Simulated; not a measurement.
System: SmZn.

Input

```
crystal:
  lattice:
    - [3.6696633606, 0.0, 0.0]
    - [0.0, 3.6696633606, 0.0]
    - [0.0, 0.0, 3.6696633606]
  atoms:
    - { symbol: Sm, position: [0.0, 0.0, 0.0], spin: 5.0 }
    - { symbol: Zn, position: [0.5, 0.5, 0.5] }
hamiltonian:
  xc: pbe
  pseudopotentials: { kind: paw }
magnetization:
  spin_polarized: true
kpoints:
  mp_grid: { grid: [7, 7, 7] }
scf:
  occupations: { method: fermi_dirac, width: 0.05 }
output:
  forces: true
  stress: true
  eigenvalues: true
  write_density: true
  write_potential: true
  elf: true
  volumetric_format: npy
```

Run with:

```sh
dft run input.yaml --threads 2 --pin off --max-ram 5120MiB --backend cpu --events-out ev --progress --plain --runs-dir out
```

Below, planes, directions and counts refer to the conventional cell (a = 3.67 Å, b = 3.67 Å, c = 3.67 Å, α = 90.00°, β = 90.00°, γ = 90.00°).

Space group Pm-3m; the SCF solution may not be the lowest one; no Hubbard U on the f states and no spin–orbit coupling; the program warned that an open shell was started evenly filled; spin-polarised.

Computed with an electronic-structure code Kohn-Sham DFT of a periodic cell, PBE, built-in PAW.

### What can the converged valence pseudo-density, electron localisation function and spin density tell about the bonding?

Sm–Zn (3.18 Å): ρ is about 0.14 e/Å³ halfway; the ELF is about 0.15 at the midpoint; no localised pair shows between them.
The spin density sits on Sm: +5.6 μB in one cell of 2 atoms: parallel moments, as they must be, since the calculation's own cell holds one magnetic site. The cell of the calculation (2 atoms) carries 5.9 μB of net spin moment.

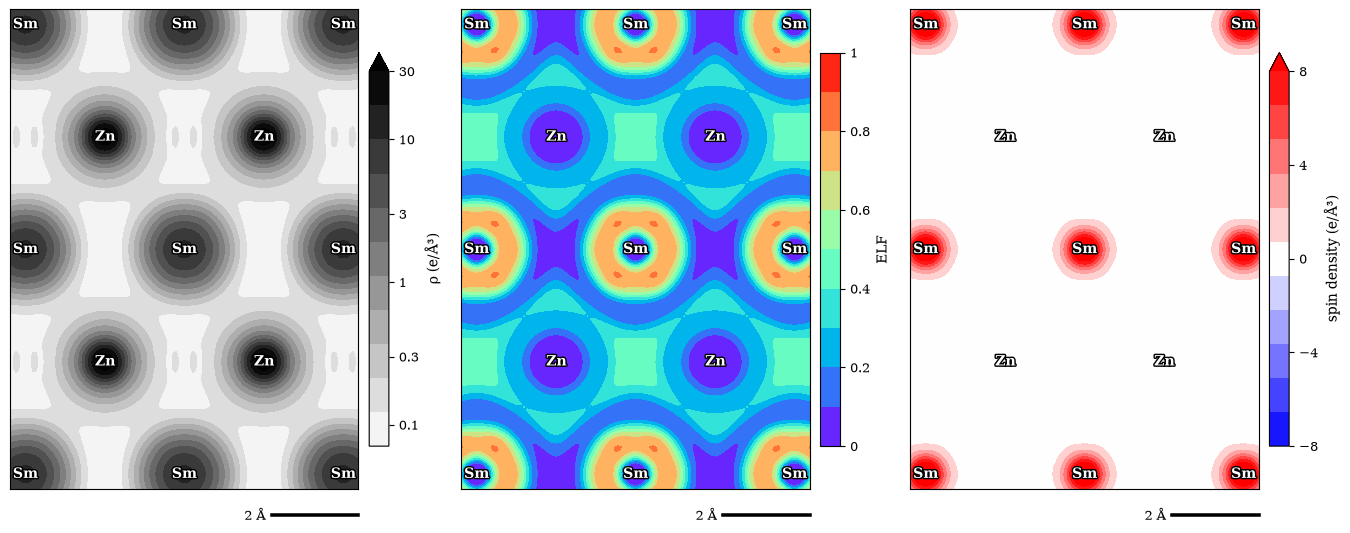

Computed valence pseudo-density, electron localisation function and spin density on the (011̄) plane of the conventional cell, in this order. 

In a PAW calculation such maps are meaningful between the atoms, not at the nuclei.

The PBE single point behind this (2 atoms in its input) took 8.2 s of wall time on 2 threads of Intel Xeon at 2.7 GHz, with a peak memory of 0.37 GiB. The host was shared, so the time is rough. The program was a development build.
